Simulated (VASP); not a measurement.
# Sound and unsound inputs on TiPt3, part 2 of 3

Which changes to a sound input spoil a run on TiPt3, which are harmless, and which give a warning? All runs use LDA. The start is a cell from a database of measured crystal structures.

VASP 6.6.1; LDA; plane waves and PAW (Ti_sv, Pt).

Still holding for the runs below: The k-mesh is coarse for a metal.

So far. Step 2 (Reference run): The pressure is -4.52 GPa and the largest force 0.000 eV/Å, so the cell is not at a minimum at these settings.

The database entry behind the starting cell is an old determination (1943), so it need not match the best structure at ambient conditions.

## Step 5: Self-consistent run (LDA), changed input

A single point gives energy, forces and stress at these settings. Some settings are moved from the usual, to see what they do.

Input file INCAR:

```
SYSTEM = TiPt3
PREC = Accurate
ENCUT = 400
EDIFF = 1E-06
NELM = 100
ISMEAR = -1
SIGMA = 0.05
LREAL = .FALSE.
ALGO = Normal
GGA = CA
NBANDS = 27
LASPH = .TRUE.
LORBIT = 11
LWAVE = .FALSE.
LCHARG = .FALSE.
KPAR = 4
ISIF = 2
AMIX = 0.2
BMIX = 1E-04
AMIX_MAG = 0.8
BMIX_MAG = 1E-04
```

Input file POSCAR:

```
TiPt3
1.0
    3.8970000000      0.0000000000      0.0000000000
    0.0000000000      3.8970000000      0.0000000000
    0.0000000000      0.0000000000      3.8970000000
Ti Pt
1 3
Direct
    0.0000000000      0.0000000000      0.0000000000
    0.0000000000      0.5000000000      0.5000000000
    0.5000000000      0.0000000000      0.5000000000
    0.5000000000      0.5000000000      0.0000000000
```

Input file KPOINTS:

```
Automatic mesh
0
Monkhorst-Pack
5 5 5
0 0 0
```

The projector-augmented-wave data sets are Ti_sv and Pt (LDA family, release 64).

On the command line:

```
> mpirun -np 4 vasp_std
```

The log of the run:

```text
[... set-up lines as in an earlier step ...]
 entering main loop
       N       E                     dE             d eps       ncg     rms          rms(c)
[... 5 cycles as in an earlier step ...]
DAV:   6    -0.357243482985E+02    0.22230E+01   -0.46802E+00   703   0.181E+01    0.155E+01
DAV:   7    -0.350772752510E+02    0.64707E+00   -0.24654E+00   646   0.875E+00    0.117E+01
DAV:   8    -0.347230322443E+02    0.35424E+00   -0.31752E+00   657   0.139E+01    0.455E+00
DAV:   9    -0.351805208253E+02   -0.45749E+00   -0.50019E+00   704   0.168E+01    0.586E+00
DAV:  10    -0.346088533918E+02    0.57167E+00   -0.13802E+00   736   0.902E+00    0.533E-01
DAV:  11    -0.346099930555E+02   -0.11397E-02   -0.53652E-02   686   0.144E+00    0.403E-01
DAV:  12    -0.346109404242E+02   -0.94737E-03   -0.31063E-02   716   0.127E+00    0.522E-01
DAV:  13    -0.346091651627E+02    0.17753E-02   -0.15657E-03   742   0.307E-01    0.285E-01
DAV:  14    -0.346081224159E+02    0.10427E-02   -0.32444E-03   719   0.435E-01    0.306E-02
DAV:  15    -0.346081284832E+02   -0.60673E-05   -0.70958E-05   636   0.554E-02    0.257E-02
DAV:  16    -0.346081342563E+02   -0.57732E-05   -0.24445E-05   715   0.381E-02    0.235E-02
DAV:  17    -0.346081344524E+02   -0.19612E-06   -0.32945E-06   554   0.109E-02
   1 F= -.34608134E+02 E0= -.34599182E+02  d E =-.179052E-01
```

The job ended after 3 s (4 MPI ranks of Intel Xeon 6975P-C (Granite Rapids), shared host; peak memory 0.53 GiB; 9.9 s of CPU time).

OUTCAR, selected parts (step 5):

```text
The static configuration has the point symmetry O_h .

 Found     10 irreducible k-points:

   NELECT =      42.0000    total number of electrons

 E-fermi :  11.7224

 k-point     1 :       0.0000    0.0000    0.0000
  band No.  band energies     occupation
    ...
     16      10.0149      2.00000
     17      11.1821      1.99996
     18      11.7352      0.87241
     19      11.7352      0.87241
     20      11.7352      0.87241
     21      13.1019      0.00000
     22      13.1019      0.00000
     23      13.3143      0.00000
     24      13.3143      0.00000
     25      13.3143      0.00000
    ...

 k-point     2 :       0.2000    0.0000    0.0000
  band No.  band energies     occupation
    ...
     17      10.1366      2.00000
     18      10.1366      2.00000
     19      10.7016      2.00000
     20      11.1712      1.99997
     21      11.7364      0.86026
     22      12.5999      0.00000
     23      12.5999      0.00000
     24      12.8726      0.00000
     25      12.9233      0.00000
     26      13.7531      0.00000
    ...

  Total       -1.6794294     -1.6794294     -1.6794294      0.0000000      0.0000000      0.0000000
  in kB      -45.4654094    -45.4654094    -45.4654094      0.0000000      0.0000000      0.0000000
  external PRESSURE =     -45.4654094 kB  Pullay stress =       0.0000000 kB

 POSITION                                       TOTAL-FORCE (eV/Angst)
 -----------------------------------------------------------------------------------
      0.00000      0.00000      0.00000         0.000000      0.000000      0.000000
      0.00000      1.94850      1.94850         0.000000      0.000000      0.000000
      1.94850      0.00000      1.94850         0.000000      0.000000      0.000000
      1.94850      1.94850      0.00000         0.000000      0.000000      0.000000
 -----------------------------------------------------------------------------------
    total drift:                               -0.000000      0.000000      0.000000

  FREE ENERGIE OF THE ION-ELECTRON SYSTEM (eV)
  ---------------------------------------------------
  free  energy   TOTEN  =       -34.6081344524 eV

  energy  without entropy=      -34.5902292215  energy(sigma->0) =      -34.59918184

 total charge
# of ion       s       p       d       tot
------------------------------------------
    1        2.214   6.163   1.826  10.203
    2        0.705   0.681   8.072   9.458
    3        0.705   0.681   8.072   9.458
    4        0.705   0.681   8.072   9.458
--------------------------------------------------
tot          4.328   8.205  26.043  38.576

[... 8 parts as in an earlier step ...]

[... 5 further parts left out ...]
```

AMIX, BMIX, AMIX_MAG and BMIX_MAG act on the way to self-consistency or on speed; a fully converged result doesn't depend on them, though slow mixing can meet EDIFF with the stress still off.

This step gave:

* SCF cycles: 17
* pressure: -4.547 GPa

Against the reference run the energy at zero smearing moves by +0.00 meV an atom and the pressure by -0.03 GPa.

## Step 6: Full relaxation (LDA), changed input

The start need not lie at this functional's minimum. ISIF = 3 frees volume, shape and positions, and EDIFFG sets the threshold on forces and stress at which the search stops. Some settings are moved from the usual, to see what they do.

INCAR, as its differences from that of step 5:

```diff
@@ -16,6 +16,6 @@
 KPAR = 4
-ISIF = 2
-AMIX = 0.2
-BMIX = 1E-04
-AMIX_MAG = 0.8
-BMIX_MAG = 1E-04
+IBRION = 2
+NSW = 60
+ISIF = 3
+EDIFFG = -0.01
+PSTRESS = 10
```

POSCAR is that of step 5.

Input file KPOINTS:

```
Automatic mesh
0
Gamma
5 5 5
0 0 0
```

On the command line:

```
> mpirun -np 4 vasp_std
```

The log of the run:

```text
[... set-up lines as in an earlier step ...]
 entering main loop
       N       E                     dE             d eps       ncg     rms          rms(c)
[... 16 cycles as in an earlier step ...]
   1 F= -.34238746E+02 E0= -.34229797E+02  d E =-.342387E+02
 curvature:   0.00 expect dE= 0.000E+00 dE for cont linesearch  0.000E+00
 trial: gam= 0.00000 g(F)=  0.000E+00 g(S)=  0.150E+00 ort = 0.000E+00 (trialstep = 0.100E+01)
 search vector abs. value=  0.150E+00
 bond charge predicted
       N       E                     dE             d eps       ncg     rms          rms(c)
DAV:   1    -0.366936324546E+02   -0.20855E+01   -0.54508E+01   559   0.641E+01    0.127E+01
DAV:   2    -0.347384165968E+02    0.19552E+01   -0.73655E+00   570   0.191E+01    0.572E+00
DAV:   3    -0.348903738322E+02   -0.15196E+00   -0.54916E+00   761   0.155E+01    0.669E+00
DAV:   4    -0.344195087280E+02    0.47087E+00   -0.29594E+00   678   0.112E+01    0.157E+00
DAV:   5    -0.344197805130E+02   -0.27178E-03   -0.90017E-02   730   0.212E+00    0.643E-01
DAV:   6    -0.344334816951E+02   -0.13701E-01   -0.28615E-02   817   0.544E-01    0.437E-01
DAV:   7    -0.344367795513E+02   -0.32979E-02   -0.46378E-03   730   0.420E-01    0.190E-01
DAV:   8    -0.344378355828E+02   -0.10560E-02   -0.22643E-03   819   0.168E-01    0.121E-01
DAV:   9    -0.344378488853E+02   -0.13302E-04   -0.24937E-04   677   0.120E-01    0.269E-02
DAV:  10    -0.344378514356E+02   -0.25504E-05   -0.47922E-06   587   0.150E-02    0.206E-02
DAV:  11    -0.344378510864E+02    0.34920E-06   -0.77499E-06   602   0.229E-02
   2 F= -.34095041E+02 E0= -.34087128E+02  d E =0.143705E+00
[...]
3 F= -.34259334E+02 E0= -.34250600E+02  d E =-.205876E-01
 curvature:  -0.12 expect dE=-0.838E-05 dE for cont linesearch -0.838E-05
 ZBRENT: interpolating
 opt :   0.2704  next Energy=   -34.259342 (dE=-0.206E-01)
 bond charge predicted
       N       E                     dE             d eps       ncg     rms          rms(c)
DAV:   1    -0.346214783035E+02    0.67991E-04   -0.15607E-03   556   0.348E-01    0.596E-02
DAV:   2    -0.346214248906E+02    0.53413E-04   -0.23453E-04   593   0.106E-01    0.412E-02
DAV:   3    -0.346214294950E+02   -0.46044E-05   -0.16823E-04   764   0.929E-02    0.344E-02
DAV:   4    -0.346214124882E+02    0.17007E-04   -0.62317E-05   684   0.494E-02    0.826E-03
DAV:   5    -0.346214129494E+02   -0.46126E-06   -0.19204E-06   454   0.855E-03
   4 F= -.34259344E+02 E0= -.34250615E+02  d E =-.205974E-01
 curvature:  -0.12 expect dE=-0.692E-06 dE for cont linesearch -0.692E-06
 trial: gam=-0.00614 g(F)=  0.222E-64 g(S)=  0.574E-05 ort = 0.929E-03 (trialstep = 0.854E+00)
 search vector abs. value=  0.319E-09
 reached required accuracy - stopping structural energy minimisation
```

The job ended after 7.2 s (4 MPI ranks; peak memory 0.56 GiB).

OUTCAR, selected parts (step 6):

```text
   NELECT =      42.0000    total number of electrons

 E-fermi :  12.1007

 k-point     1 :       0.0000    0.0000    0.0000
  band No.  band energies     occupation
    ...
     16      10.3437      2.00000
     17      11.5553      1.99996
     18      12.1229      0.78146
     19      12.1229      0.78146
     20      12.1229      0.78146
     21      13.5217      0.00000
     22      13.5217      0.00000
     23      13.6798      0.00000
     24      13.6798      0.00000
     25      13.6798      0.00000
    ...

  Total        0.3494729      0.3494729      0.3494729      0.0000000      0.0000000     -0.0000000
  in kB        9.6521003      9.6521003      9.6521003      0.0000000      0.0000000     -0.0000000
  external PRESSURE =      -0.3478997 kB  Pullay stress =      10.0000000 kB

 POSITION                                       TOTAL-FORCE (eV/Angst)
 -----------------------------------------------------------------------------------
      0.00000      0.00000      0.00000         0.000000      0.000000      0.000000
     -0.00000      1.93555      1.93555        -0.000000     -0.000000      0.000000
      1.93555     -0.00000      1.93555         0.000000     -0.000000      0.000000
      1.93555      1.93555      0.00000         0.000000      0.000000      0.000000
 -----------------------------------------------------------------------------------
    total drift:                                0.000000      0.000000      0.000000

  FREE ENERGIE OF THE ION-ELECTRON SYSTEM (eV)
  ---------------------------------------------------
  free  energy   TOTEN  =       -34.6214129494 eV

  energy  without entropy=      -34.6039557679  energy(sigma->0) =      -34.61268436

 reached required accuracy - stopping structural energy minimisation

[... 7 parts as in an earlier step ...]

[... 10 further parts left out ...]
```

CONTCAR:

```
TiPt3
   1.00000000000000
     3.8710972144299887   -0.0000000000000000   -0.0000000000000000
    -0.0000000000000000    3.8710972144299887    0.0000000000000000
    -0.0000000000000000   -0.0000000000000000    3.8710972144299887
  Ti              Pt
     1     3
Direct
     0.0000000000000000    0.0000000000000000    0.0000000000000000
     0.0000000000000000    0.5000000000000000    0.5000000000000000
     0.5000000000000000    0.0000000000000000    0.5000000000000000
     0.5000000000000000    0.5000000000000000    0.0000000000000000
```

PSTRESS = 10 sets a target pressure of 1 GPa, a physical condition rather than a numerical setting. Under PSTRESS the energies of the steps are enthalpies, with the pressure-volume term. The run keeps the 48 symmetry operations of its start, so it cannot find a distortion of lower symmetry.

Step by step:

```
step  energy less that of the first step (eV)  largest force (eV/Å)  pressure (GPa)  volume (Å³)
   1                                   0.0000                0.0000           -4.52        59.18
   2                                   0.1437                0.0000           19.00        54.92
   3                                  -0.0206                0.0000            0.88        58.03
   4                                  -0.0206                0.0000            0.97        58.01
```

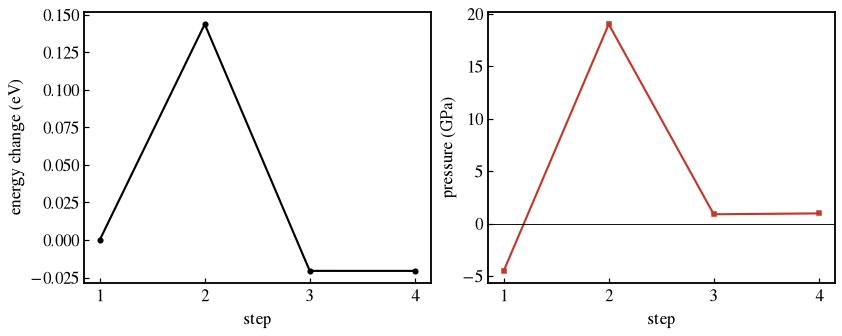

Energy and pressure along the relaxation.

```
conventional cell, symmetrised  before  after  change
                         a (Å)   3.897  3.871  -0.7 %
                         b (Å)   3.897  3.871  -0.7 %
                         c (Å)   3.897  3.871  -0.7 %
              volume (Å³/atom)   14.80  14.50  -2.0 %
```

The relaxed structure:

```cif
data_structure
_symmetry_space_group_name_H-M 'P 1'
_symmetry_Int_Tables_number 1
_cell_length_a 3.8711
_cell_length_b 3.8711
_cell_length_c 3.8711
_cell_angle_alpha 90.000
_cell_angle_beta 90.000
_cell_angle_gamma 90.000
_cell_volume 58.01
loop_
_atom_site_label
_atom_site_type_symbol
_atom_site_fract_x
_atom_site_fract_y
_atom_site_fract_z
_atom_site_occupancy
Ti1 Ti 0.00000 0.00000 0.00000 1
Pt2 Pt 0.00000 0.50000 0.50000 1
Pt3 Pt 0.50000 0.00000 0.50000 1
Pt4 Pt 0.50000 0.50000 0.00000 1
```

Numbers from this step:

```
free energy (TOTEN)             : -34.62 eV
energy at zero smearing         : -34.61 eV
enthalpy                        : -34.26 eV
Fermi energy                    : 12.10 eV
pressure                        : 0.9652 GPa
SCF cycles over all ionic steps : 43
```

It ends with forces that vanish by symmetry and a pressure of 0.97 GPa.

## Step 7: Full relaxation (LDA), changed input, try 2

This run is made with a changed input; what comes of it follows.

INCAR, as its differences from that of step 6:

```diff
@@ -4,3 +4,3 @@
 EDIFF = 1E-06
-NELM = 100
+NELM = 81
 ISMEAR = -1
@@ -17,5 +17,4 @@
 IBRION = 2
-NSW = 60
+NSW = 1
 ISIF = 3
 EDIFFG = -0.01
-PSTRESS = 10
```

POSCAR is that of step 6.

KPOINTS is that of step 6.

On the command line:

```
> mpirun -np 4 vasp_std
```

The log of the run:

```text
[... set-up lines as in an earlier step ...]
 entering main loop
       N       E                     dE             d eps       ncg     rms          rms(c)
[... 16 cycles as in an earlier step ...]
   1 F= -.34608132E+02 E0= -.34599183E+02  d E =-.346081E+02
[...]
```

It took 3 s on 4 MPI ranks; peak memory 0.52 GiB.

Parts of OUTCAR (step 7):

```text
[... 20 parts as in an earlier step ...]

[... 4 further parts left out ...]
[key lines of the parts left out:]
E-fermi :  11.7226
```

CONTCAR:

```
TiPt3
   1.00000000000000
     3.8969999999999998    0.0000000000000000    0.0000000000000000
     0.0000000000000000    3.8969999999999998    0.0000000000000000
     0.0000000000000000    0.0000000000000000    3.8969999999999998
  Ti              Pt
     1     3
Direct
     0.0000000000000000    0.0000000000000000    0.0000000000000000
     0.0000000000000000    0.5000000000000000    0.5000000000000000
     0.5000000000000000    0.0000000000000000    0.5000000000000000
     0.5000000000000000    0.5000000000000000    0.0000000000000000
```

The relaxation used up its NSW steps before forces and stress met EDIFFG.

The fault in the input: too few ionic steps (NSW = "1"). Raise NSW.

## Step 8: Self-consistent run (LDA), changed input, try 2

A single point gives energy, forces and stress at these settings. Some settings are moved from the usual, to see what they do.

Input file INCAR:

```
SYSTEM = TiPt3
PREC = Accurate
ENCUT = 400
EDIFF = 1E-06
NELM = 100
ISMEAR = 0
SIGMA = 0.1
LREAL = .FALSE.
ALGO = Normal
GGA = CA
NBANDS = 27
LASPH = .TRUE.
LORBIT = 11
LWAVE = .FALSE.
LCHARG = .FALSE.
KPAR = 4
ISIF = 2
```

POSCAR is that of step 7.

KPOINTS is that of step 7.

On the command line:

```
> mpirun -np 4 vasp_std
```

The log of the run:

```text
[... set-up lines as in an earlier step ...]
 entering main loop
       N       E                     dE             d eps       ncg     rms          rms(c)
DAV:   1     0.326532935989E+03    0.32653E+03   -0.18035E+04   540   0.139E+03
DAV:   2    -0.117770529411E+02   -0.33831E+03   -0.32569E+03   583   0.380E+02
DAV:   3    -0.370838572607E+02   -0.25307E+02   -0.24285E+02   701   0.973E+01
DAV:   4    -0.379280264602E+02   -0.84417E+00   -0.84166E+00   711   0.179E+01
DAV:   5    -0.379456532411E+02   -0.17627E-01   -0.17624E-01   675   0.225E+00    0.231E+01
DAV:   6    -0.360238896931E+02    0.19218E+01   -0.15593E+01   700   0.307E+01    0.140E+01
DAV:   7    -0.356485164815E+02    0.37537E+00   -0.23678E+01   734   0.312E+01    0.107E+01
DAV:   8    -0.347560773722E+02    0.89244E+00   -0.10779E+00   670   0.969E+00    0.462E+00
DAV:   9    -0.347042616989E+02    0.51816E-01   -0.18133E+00   765   0.732E+00    0.309E+00
DAV:  10    -0.346067399904E+02    0.97522E-01   -0.31495E-01   708   0.417E+00    0.601E-01
DAV:  11    -0.346102963101E+02   -0.35563E-02   -0.46511E-03   649   0.554E-01    0.774E-01
DAV:  12    -0.346047893695E+02    0.55069E-02   -0.19956E-02   762   0.961E-01    0.824E-02
DAV:  13    -0.346047667765E+02    0.22593E-04   -0.31360E-04   597   0.124E-01    0.460E-02
DAV:  14    -0.346047694948E+02   -0.27183E-05   -0.22290E-05   699   0.319E-02    0.441E-02
DAV:  15    -0.346047509127E+02    0.18582E-04   -0.38842E-05   698   0.473E-02    0.879E-03
DAV:  16    -0.346047502093E+02    0.70340E-06   -0.49460E-06   550   0.135E-02
   1 F= -.34604750E+02 E0= -.34598987E+02  d E =-.115255E-01
```

Run time: 2.8 s. Hardware: 4 MPI ranks; peak memory 0.53 GiB; 9.5 s of CPU time.

Parts of OUTCAR (step 8):

```text
   NELECT =      42.0000    total number of electrons

 E-fermi :  11.7264

 k-point     1 :       0.0000    0.0000    0.0000
  band No.  band energies     occupation
    ...
     16      10.0150      2.00000
     17      11.1819      2.00000
     18      11.7355      0.89798
     19      11.7355      0.89798
     20      11.7355      0.89798
     21      13.1018      0.00000
     22      13.1018      0.00000
     23      13.3143      0.00000
     24      13.3143      0.00000
     25      13.3143      0.00000
    ...

  Total       -1.6691179     -1.6691179     -1.6691179      0.0000000      0.0000000     -0.0000000
  in kB      -45.1862581    -45.1862581    -45.1862581      0.0000000      0.0000000     -0.0000000
  external PRESSURE =     -45.1862581 kB  Pullay stress =       0.0000000 kB

  FREE ENERGIE OF THE ION-ELECTRON SYSTEM (eV)
  ---------------------------------------------------
  free  energy   TOTEN  =       -34.6047502093 eV

  energy  without entropy=      -34.5932246821  energy(sigma->0) =      -34.59898745

[... 10 parts as in an earlier step ...]

[... 8 further parts left out ...]
```

Numbers from this step:

```yaml
scf_cycles: 16
free_energy_toten: -34.60 eV
energy_at_zero_smearing: -34.60 eV
fermi_energy: 11.73 eV
pressure: -4.519 GPa
```

Against the reference run the energy at zero smearing moves by +0.05 meV an atom and the pressure by -0.00 GPa.

(Part 2 of 3 ends here.)

[Lines on the potential files, build, host, timing and source positions are cut from VASP's logs without a mark.]

[Logs are printed without paths, hosts, clocks, repeated set-up lines and the standing remarks that a program may print on its own settings, such as how far it seeks lower states.]

[Hosts, paths, dates, database ids (printed as entryN), source tags and the programs' standing remarks are cut or masked in the printed files.]

[A measured line is paired with the nearest computed mode of its activity, which favours agreement.]

[In band tables of VASP the shares of atoms and orbitals are scaled to a sum of 1 inside the atoms' spheres.]
